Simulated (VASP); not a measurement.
# How SCF threshold and k-mesh change a VASP run on CdS (Greenockite)

A convergence test on CdS (Greenockite): the SCF threshold and k-mesh. The atoms are off their equilibrium sites, so that forces can be compared too. The series runs use PBE. The SCF threshold tried: EDIFF = 0.01; EDIFF = 0.001; EDIFF = 1E-04; EDIFF = 1E-05; EDIFF = 1E-06; EDIFF = 1E-08. The k-mesh tried: 2 2 1; 3 3 2; 4 4 3; 5 5 3; 7 7 4; 9 9 5; 11 11 6. The atoms of the start are displaced at random from the sites of a P6_3mc cell.

Method: PBE; plane waves and PAW (Cd, S), in VASP 6.6.1.

The database entry behind the starting cell differs from later determinations by our own check (about 0.35 % long), so it need not match the best structure at ambient conditions.

## (1) The starting structure

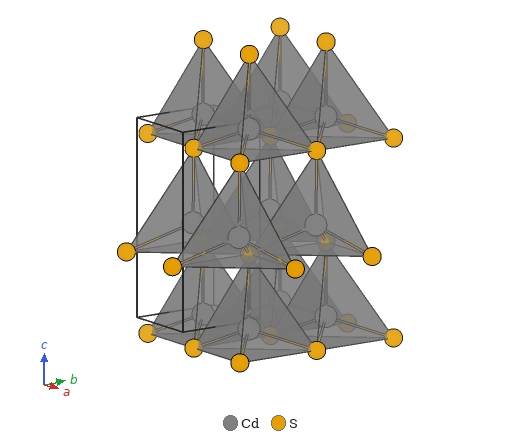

The cell as given, slightly off an axis (cadmium grey, sulfur orange). 2×2×1 cells are drawn. Some periodic images of atoms are drawn too.

As a file:

```xyz
4
Lattice="4.1500 0.0000 0.0000 -2.0750 3.5940 0.0000 0.0000 0.0000 6.7370" Properties=species:S:1:pos:R:3 pbc="T T T"
Cd   -0.0624    2.4014   -0.0120
Cd    2.0768    1.1878    3.3846
S    -0.0153    2.3931    2.5114
S     2.0922    1.2117    5.8956
```

## (2) SCF threshold: EDIFF = 0.01

EDIFF stops the electronic loop; forces need it tighter than energies do. PBE, the usual starting point, adds the gradient of the density.

INCAR reads:

```
SYSTEM = CdS
PREC = Accurate
ENCUT = 400
EDIFF = 0.01
NELM = 100
ISMEAR = -1
SIGMA = 0.05
LREAL = .FALSE.
ALGO = Normal
GGA = PE
NBANDS = 24
LORBIT = 11
LWAVE = .FALSE.
LCHARG = .FALSE.
KPAR = 4
ISIF = 2
```

POSCAR reads:

```
CdS
1.0
    4.1500000000      0.0000000000      0.0000000000
   -2.0750000000      3.5940054257      0.0000000000
    0.0000000000      0.0000000000      6.7370000000
Cd S
2 2
Direct
    0.3190440000      0.6681630000     -0.0017800000
    0.6656900000      0.3304950000      0.5023890000
    0.3292410000      0.6658690000      0.3727730000
    0.6727230000      0.3371580000      0.8751140000
```

KPOINTS reads:

```
Automatic mesh
0
Gamma
6 6 4
0 0 0
```

Potentials, in the order of the species: Cd and S (PBE family, release 64).

Started as:

```sh
mpirun -np 4 vasp_std
```

The log of the run:

```text
[banner, memory and clock lines left out]
running    4 mpi-ranks, on    1 nodes
 distrk:  each k-point on    1 cores,    4 groups
 distr:  one band on    1 cores,    1 groups

 POSCAR found type information on POSCAR CdS
 POSCAR found :  2 types and       4 ions
 LDA part: xc-table for (Slater+PW92), standard interpolation
 POSCAR, INCAR and KPOINTS ok, starting setup
 FFT: planning ... GRIDC
 FFT: planning ... GRID_SOFT
 FFT: planning ... GRID
 WAVECAR not read
 entering main loop
       N       E                     dE             d eps       ncg     rms          rms(c)
DAV:   1     0.209812663962E+03    0.20981E+03   -0.15477E+04  3656   0.112E+03
DAV:   2    -0.319582751131E+01   -0.21301E+03   -0.20755E+03  4296   0.306E+02
DAV:   3    -0.132417861285E+02   -0.10046E+02   -0.10019E+02  4456   0.689E+01
DAV:   4    -0.133334916848E+02   -0.91706E-01   -0.91678E-01  4416   0.638E+00
DAV:   5    -0.133351073567E+02   -0.16157E-02   -0.16156E-02  4072   0.829E-01    0.113E+01
DAV:   6    -0.122615027830E+02    0.10736E+01   -0.22121E+00  4824   0.153E+01    0.890E+00
DAV:   7    -0.122431883446E+02    0.18314E-01   -0.82069E-01  4344   0.500E+00    0.398E+00
DAV:   8    -0.122391219133E+02    0.40664E-02   -0.10961E-01  4224   0.338E+00    0.553E-01
DAV:   9    -0.122373481960E+02    0.17737E-02   -0.17858E-02  2216   0.176E+00
   1 F= -.12237348E+02 E0= -.12237348E+02  d E =-.243453E-06
```

It took 20 s on 4 MPI ranks of Intel Xeon Platinum 8375C at 2.90GHz (Ice Lake), shared host; peak memory 0.99 GiB; 75 s of CPU time.

Lines that name or quote the potential files are left out of all logs, and their timing lines are given in words.

Parts of OUTCAR (step 2):

```text
ion  position               nearest neighbor table
   1  0.319  0.668  0.998-   4 2.47   3 2.52   4 2.54   4 2.60
   2  0.666  0.330  0.502-   4 2.51   3 2.54   3 2.54   3 2.57
   3  0.329  0.666  0.373-   1 2.52   2 2.54   2 2.54   2 2.57
   4  0.673  0.337  0.875-   1 2.47   2 2.51   1 2.54   1 2.60

  LATTYP: Found a hexagonal cell.
 ALAT       =     4.1500000000
 C/A-ratio  =     1.6233734940

 Subroutine GETGRP returns: Found  1 space group operations
 (whereof  1 operations were pure point group operations)

The static configuration has the point symmetry C_1 .

 Found     76 irreducible k-points:

   k-points           NKPTS =     76   k-points in BZ     NKDIM =     76   number of bands    NBANDS=     24

   dimension x,y,z NGX =    28 NGY =   28 NGZ =   48
   dimension x,y,z NGXF=    56 NGYF=   56 NGZF=   96

   ENCUT  =  400.0 eV  29.40 Ry    5.42 a.u.   6.77  6.77 10.99*2*pi/ulx,y,z

   NELECT =      36.0000    total number of electrons

 k-points in reciprocal lattice and weights: Automatic mesh
   0.00000000  0.00000000  0.00000000       0.007
   0.16666667 -0.00000000  0.00000000       0.014
   0.00000000  0.16666667  0.00000000       0.014
  -0.16666667  0.16666667  0.00000000       0.014
   0.33333333  0.00000000  0.00000000       0.014
   0.00000000  0.33333333  0.00000000       0.014
  -0.33333333  0.33333333  0.00000000       0.014
   0.50000000 -0.00000000  0.00000000       0.007
   0.00000000  0.50000000  0.00000000       0.007
[...]
0.50000000 -0.16666667  0.50000000       0.014
   0.33333333  0.33333333  0.50000000       0.014

 average (electrostatic) potential at core
       1 -39.4164       2 -39.3750       3 -89.1571       4 -89.2376

 E-fermi :   1.8316

 k-point     1 :       0.0000    0.0000    0.0000
  band No.  band energies     occupation
    ...
     14       0.3822      2.00000
     15       0.5118      2.00000
     16       1.1673      2.00000
     17       1.2073      1.99999
     18       1.2218      1.99999
     19       2.3929      0.00003
     20       4.0059      0.00000
     21       7.6256      0.00000
     22       7.7259      0.00000
     23       8.0124      0.00000
    ...

 k-point     2 :       0.1667   -0.0000    0.0000
  band No.  band energies     occupation
    ...
     14      -0.5561      2.00000
     15       0.0029      2.00000
     16       0.1801      2.00000
     17       0.9557      2.00000
     18       1.0416      2.00000
     19       3.5416      0.00000
     20       4.8643      0.00000
     21       7.0107      0.00000
     22       7.9967      0.00000
     23       8.0770      0.00000
    ...

 k-point     3 :       0.0000    0.1667    0.0000
  band No.  band energies     occupation
    ...
     14      -0.5119      2.00000
     15       0.0139      2.00000
     16       0.1563      2.00000
     17       0.9639      2.00000
     18       1.0408      2.00000
     19       3.5368      0.00000
     20       4.8550      0.00000
     21       6.9550      0.00000
     22       7.9549      0.00000
     23       8.0802      0.00000
    ...

  Total        1.5584497      1.4260352      2.0604950      0.5907832      0.1068305      0.2765196
  in kB       24.8490617     22.7377487     32.8540395      9.4198803      1.7033831      4.4090310
  external PRESSURE =      26.8136166 kB  Pullay stress =       0.0000000 kB

  energy-cutoff  :      400.00
  volume of cell :      100.48
      direct lattice vectors                 reciprocal lattice vectors
     4.150000000  0.000000000  0.000000000     0.240963855  0.139120547  0.000000000
    -2.075000000  3.594005426  0.000000000     0.000000000  0.278241094  0.000000000
     0.000000000  0.000000000  6.737000000     0.000000000  0.000000000  0.148434021

 POSITION                                       TOTAL-FORCE (eV/Angst)
 -----------------------------------------------------------------------------------
     -0.06241      2.40138      6.72501         0.418791      0.096396      0.015730
      2.07684      1.18780      3.38459        -0.073513      0.030726     -0.215869
     -0.01533      2.39314      2.51137         0.096954     -0.022421      0.152213
      2.09220      1.21175      5.89564        -0.442231     -0.104701      0.047927
 -----------------------------------------------------------------------------------
    total drift:                                0.000582      0.000322     -0.006406

  FREE ENERGIE OF THE ION-ELECTRON SYSTEM (eV)
  ---------------------------------------------------
  free  energy   TOTEN  =       -12.2373481960 eV

  energy  without entropy=      -12.2373479526  energy(sigma->0) =      -12.23734807

 total charge
# of ion       s       p       d       tot
------------------------------------------
    1        0.425   0.322   9.561  10.309
    2        0.423   0.317   9.561  10.301
    3        1.324   2.395   0.000   3.719
    4        1.323   2.402   0.000   3.725
--------------------------------------------------
tot          3.496   5.437  19.121  28.055

[... 3 further parts left out ...]
```

The gap is read on the k-mesh alone, so it is an upper bound where the band edges lie off the mesh. Spin-orbit coupling is off here; it would split degenerate levels.

This step gave:

```
electronic steps               : 9
electrons                      : 36
bands                          : 24
irreducible k points           : 76
symmetry operations            : 1
free energy (TOTEN)            : -12.24 eV
Fermi energy                   : 1.832 eV
pressure                       : 2.681 GPa
metallic                       : no
valence top at k               : 0, 0, 0
conduction bottom at k         : 0, 0, 0
least direct gap at k          : 0, 0, 0
gap on the k-mesh              : 1.171 eV
least direct gap on the k-mesh : 1.171 eV
```

The series starts at -3.0593 eV an atom and 2.68 GPa, after 9 cycles in 20 s.

## (3) SCF threshold: EDIFF = 0.001

INCAR, as its differences from that of step 2:

```diff
@@ -3,3 +3,3 @@
 ENCUT = 400
-EDIFF = 0.01
+EDIFF = 0.001
 NELM = 100
```

POSCAR is that of step 2.

KPOINTS is that of step 2.

Started as:

```sh
mpirun -np 4 vasp_std
```

The log of the run:

```text
[... set-up lines as in an earlier step ...]
 entering main loop
       N       E                     dE             d eps       ncg     rms          rms(c)
[... 4 cycles as in an earlier step ...]
DAV:   5    -0.133351879671E+02   -0.16963E-02   -0.16962E-02  4568   0.829E-01    0.113E+01
DAV:   6    -0.122613005880E+02    0.10739E+01   -0.22220E+00  4816   0.153E+01    0.890E+00
DAV:   7    -0.122431664268E+02    0.18134E-01   -0.81955E-01  4360   0.499E+00    0.398E+00
DAV:   8    -0.122391216532E+02    0.40448E-02   -0.10924E-01  4224   0.337E+00    0.553E-01
DAV:   9    -0.122374857397E+02    0.16359E-02   -0.19201E-02  4624   0.176E+00    0.165E-01
DAV:  10    -0.122376392345E+02   -0.15349E-03   -0.14104E-03  2856   0.402E-01
   1 F= -.12237639E+02 E0= -.12237639E+02  d E =-.215234E-06
```

The job ended after 23 s (4 MPI ranks; peak memory 0.99 GiB).

OUTCAR, selected parts (step 3):

```text
  Total        1.2131420      1.0799415      1.7172051      0.5886409      0.1064375      0.2752828
  in kB       19.3432235     17.2193778     27.3803735      9.3857208      1.6971167      4.3893110
  external PRESSURE =      21.3143249 kB  Pullay stress =       0.0000000 kB

 POSITION                                       TOTAL-FORCE (eV/Angst)
 -----------------------------------------------------------------------------------
     -0.06241      2.40138      6.72501         0.418666      0.096365      0.015339
      2.07684      1.18780      3.38459        -0.073352      0.030611     -0.216560
     -0.01533      2.39314      2.51137         0.096174     -0.022528      0.154348
      2.09220      1.21175      5.89564        -0.441488     -0.104447      0.046873
 -----------------------------------------------------------------------------------
    total drift:                                0.000863      0.000686     -0.001534

  FREE ENERGIE OF THE ION-ELECTRON SYSTEM (eV)
  ---------------------------------------------------
  free  energy   TOTEN  =       -12.2376392345 eV

  energy  without entropy=      -12.2376390193  energy(sigma->0) =      -12.23763913

[... 2 parts as in an earlier step ...]

[... 1 further part left out ...]
[key lines of the parts left out:]
E-fermi :   1.8286
```

Against the run before the energy moves by -0.07 meV an atom and the pressure by -0.55 GPa, after 10 cycles in 23 s.

## (4) SCF threshold: EDIFF = 1E-04

INCAR, as its differences from that of step 3:

```diff
@@ -3,3 +3,3 @@
 ENCUT = 400
-EDIFF = 0.001
+EDIFF = 1E-04
 NELM = 100
```

POSCAR is that of step 3.

KPOINTS is that of step 3.

Started as:

```sh
mpirun -np 4 vasp_std
```

The log of the run:

```text
[... set-up lines as in an earlier step ...]
 entering main loop
       N       E                     dE             d eps       ncg     rms          rms(c)
[... 9 cycles as in an earlier step ...]
DAV:  10    -0.122376466713E+02   -0.16093E-03   -0.14848E-03  4296   0.402E-01    0.114E-01
DAV:  11    -0.122377344203E+02   -0.87749E-04   -0.18179E-04  3968   0.963E-02
   1 F= -.12237734E+02 E0= -.12237734E+02  d E =-.210480E-06
```

The job ended after 27 s (4 MPI ranks; peak memory 0.98 GiB).

From OUTCAR (step 4):

```text
  Total        1.1881065      1.0550244      1.6915136      0.5881329      0.1064185      0.2750797
  in kB       18.9440387     16.8220812     26.9707304      9.3776210      1.6968149      4.3860717
  external PRESSURE =      20.9122834 kB  Pullay stress =       0.0000000 kB

 POSITION                                       TOTAL-FORCE (eV/Angst)
 -----------------------------------------------------------------------------------
     -0.06241      2.40138      6.72501         0.417793      0.096273      0.015666
      2.07684      1.18780      3.38459        -0.072893      0.030572     -0.215881
     -0.01533      2.39314      2.51137         0.096476     -0.022469      0.153917
      2.09220      1.21175      5.89564        -0.441376     -0.104376      0.046298
 -----------------------------------------------------------------------------------
    total drift:                               -0.000112      0.000312     -0.000827

  FREE ENERGIE OF THE ION-ELECTRON SYSTEM (eV)
  ---------------------------------------------------
  free  energy   TOTEN  =       -12.2377344203 eV

  energy  without entropy=      -12.2377342098  energy(sigma->0) =      -12.23773432

[... 2 parts as in an earlier step ...]

[... 1 further part left out ...]
[key lines of the parts left out:]
E-fermi :   1.8293
```

Against the run before the energy moves by -0.02 meV an atom and the pressure by -0.04 GPa, after 11 cycles in 27 s.

## (5) SCF threshold: EDIFF = 1E-05

INCAR, as its differences from that of step 4:

```diff
@@ -3,3 +3,3 @@
 ENCUT = 400
-EDIFF = 1E-04
+EDIFF = 1E-05
 NELM = 100
```

POSCAR is that of step 4.

KPOINTS is that of step 4.

Started as:

```sh
mpirun -np 4 vasp_std
```

The log of the run:

```text
[... set-up lines as in an earlier step ...]
 entering main loop
       N       E                     dE             d eps       ncg     rms          rms(c)
[... 10 cycles as in an earlier step ...]
DAV:  11    -0.122377354746E+02   -0.88803E-04   -0.19234E-04  4696   0.963E-02    0.102E-01
DAV:  12    -0.122377958575E+02   -0.60383E-04   -0.14010E-04  3832   0.575E-02    0.267E-02
DAV:  13    -0.122378004173E+02   -0.45598E-05   -0.14060E-05  3480   0.298E-02
   1 F= -.12237800E+02 E0= -.12237800E+02  d E =-.210246E-06
```

Elapsed: 30 s, on 4 MPI ranks; peak memory 0.98 GiB; 1.9 min of CPU time.

OUTCAR, selected parts (step 5):

```text
  Total        1.2120918      1.0786975      1.7208052      0.5903106      0.1066913      0.2759388
  in kB       19.3264781     17.1995412     27.4377770      9.4123447      1.7011644      4.3997702
  external PRESSURE =      21.3212654 kB  Pullay stress =       0.0000000 kB

 POSITION                                       TOTAL-FORCE (eV/Angst)
 -----------------------------------------------------------------------------------
     -0.06241      2.40138      6.72501         0.418369      0.096391      0.016146
      2.07684      1.18780      3.38459        -0.073057      0.030592     -0.216602
     -0.01533      2.39314      2.51137         0.096527     -0.022498      0.154111
      2.09220      1.21175      5.89564        -0.441838     -0.104485      0.046345
 -----------------------------------------------------------------------------------
    total drift:                               -0.000033      0.000337     -0.000585

  FREE ENERGIE OF THE ION-ELECTRON SYSTEM (eV)
  ---------------------------------------------------
  free  energy   TOTEN  =       -12.2378004173 eV

  energy  without entropy=      -12.2378002071  energy(sigma->0) =      -12.23780031

[... 2 parts as in an earlier step ...]

[... 1 further part left out ...]
[key lines of the parts left out:]
E-fermi :   1.8352
```

Against the run before the energy moves by -0.02 meV an atom and the pressure by +0.04 GPa, after 13 cycles in 30 s.

## (6) SCF threshold: EDIFF = 1E-06

INCAR, as its differences from that of step 5:

```diff
@@ -3,3 +3,3 @@
 ENCUT = 400
-EDIFF = 1E-05
+EDIFF = 1E-06
 NELM = 100
```

POSCAR is that of step 5.

KPOINTS is that of step 5.

Started as:

```sh
mpirun -np 4 vasp_std
```

The log of the run:

```text
[... set-up lines as in an earlier step ...]
 entering main loop
       N       E                     dE             d eps       ncg     rms          rms(c)
[... 12 cycles as in an earlier step ...]
DAV:  13    -0.122378004826E+02   -0.46251E-05   -0.14712E-05  4664   0.298E-02    0.700E-03
DAV:  14    -0.122378012469E+02   -0.76430E-06   -0.28372E-06  3208   0.167E-02
   1 F= -.12237801E+02 E0= -.12237801E+02  d E =-.209107E-06
```

It took 31 s on 4 MPI ranks; peak memory 1 GiB.

OUTCAR, selected parts (step 6):

```text
  Total        1.1957730      1.0623882      1.7045374      0.5902207      0.1066744      0.2759017
  in kB       19.0662795     16.9394939     27.1783904      9.4109107      1.7008953      4.3991782
  external PRESSURE =      21.0613879 kB  Pullay stress =       0.0000000 kB

 POSITION                                       TOTAL-FORCE (eV/Angst)
 -----------------------------------------------------------------------------------
     -0.06241      2.40138      6.72501         0.418292      0.096378      0.016108
      2.07684      1.18780      3.38459        -0.073034      0.030591     -0.216665
     -0.01533      2.39314      2.51137         0.096547     -0.022491      0.154204
      2.09220      1.21175      5.89564        -0.441805     -0.104479      0.046354
 -----------------------------------------------------------------------------------
    total drift:                               -0.000078      0.000325     -0.000643

  FREE ENERGIE OF THE ION-ELECTRON SYSTEM (eV)
  ---------------------------------------------------
  free  energy   TOTEN  =       -12.2378012469 eV

  energy  without entropy=      -12.2378010378  energy(sigma->0) =      -12.23780114

[... 2 parts as in an earlier step ...]

[... 1 further part left out ...]
[key lines of the parts left out:]
E-fermi :   1.8354
```

Against the run before the energy stays within 0.01 meV an atom; the pressure moves by -0.03 GPa, after 14 cycles in 31 s.

## (7) SCF threshold: EDIFF = 1E-08

INCAR, as its differences from that of step 6:

```diff
@@ -3,3 +3,3 @@
 ENCUT = 400
-EDIFF = 1E-06
+EDIFF = 1E-08
 NELM = 100
```

POSCAR is that of step 6.

KPOINTS is that of step 6.

Started as:

```sh
mpirun -np 4 vasp_std
```

The log of the run:

```text
[... set-up lines as in an earlier step ...]
 entering main loop
       N       E                     dE             d eps       ncg     rms          rms(c)
[... 13 cycles as in an earlier step ...]
DAV:  14    -0.122378012484E+02   -0.76580E-06   -0.28520E-06  3816   0.167E-02    0.814E-03
DAV:  15    -0.122378010039E+02    0.24452E-06   -0.61470E-07  4752   0.407E-03    0.330E-03
DAV:  16    -0.122378009321E+02    0.71826E-07   -0.34742E-08  3304   0.176E-03    0.537E-04
DAV:  17    -0.122378009168E+02    0.15236E-07   -0.96113E-09  3192   0.824E-04    0.621E-04
DAV:  18    -0.122378009306E+02   -0.13737E-07   -0.30086E-09  2264   0.675E-04    0.268E-04
DAV:  19    -0.122378009417E+02   -0.11152E-07   -0.20612E-09  2184   0.265E-04    0.184E-04
DAV:  20    -0.122378009453E+02   -0.35184E-08   -0.29453E-10  1976   0.153E-04
   1 F= -.12237801E+02 E0= -.12237801E+02  d E =-.208681E-06
```

Run time: 42 s. Hardware: 4 MPI ranks; peak memory 0.98 GiB; 2.7 min of CPU time.

OUTCAR, selected parts (step 7):

```text
  Total        1.2024090      1.0690325      1.7112284      0.5901634      0.1066661      0.2758716
  in kB       19.1720888     17.0454366     27.2850770      9.4099973      1.7007627      4.3986984
  external PRESSURE =      21.1675342 kB  Pullay stress =       0.0000000 kB

 POSITION                                       TOTAL-FORCE (eV/Angst)
 -----------------------------------------------------------------------------------
     -0.06241      2.40138      6.72501         0.418258      0.096371      0.016126
      2.07684      1.18780      3.38459        -0.073019      0.030590     -0.216678
     -0.01533      2.39314      2.51137         0.096543     -0.022489      0.154209
      2.09220      1.21175      5.89564        -0.441781     -0.104472      0.046342
 -----------------------------------------------------------------------------------
    total drift:                               -0.000101      0.000321     -0.000677

  FREE ENERGIE OF THE ION-ELECTRON SYSTEM (eV)
  ---------------------------------------------------
  free  energy   TOTEN  =       -12.2378009453 eV

  energy  without entropy=      -12.2378007366  energy(sigma->0) =      -12.23780084

[... 2 parts as in an earlier step ...]

[... 1 further part left out ...]
[key lines of the parts left out:]
E-fermi :   1.8354
```

Against the run before the energy stays within 0.01 meV an atom; the pressure moves by +0.01 GPa, after 20 cycles in 42 s.

[end of part 1 of 3]

[Lines on the potential files, build, host, timing and source positions are cut from VASP's logs without a mark.]

[Logs are printed without paths, hosts, clocks, repeated set-up lines and the standing remarks that a program may print on its own settings, such as how far it seeks lower states.]

[Hosts, paths, dates, database ids (printed as entryN), source tags and the programs' standing remarks are cut or masked in the printed files.]

[A measured line is paired with the nearest computed mode of its activity, which favours agreement.]

[In band tables of VASP the shares of atoms and orbitals are scaled to a sum of 1 inside the atoms' spheres.]
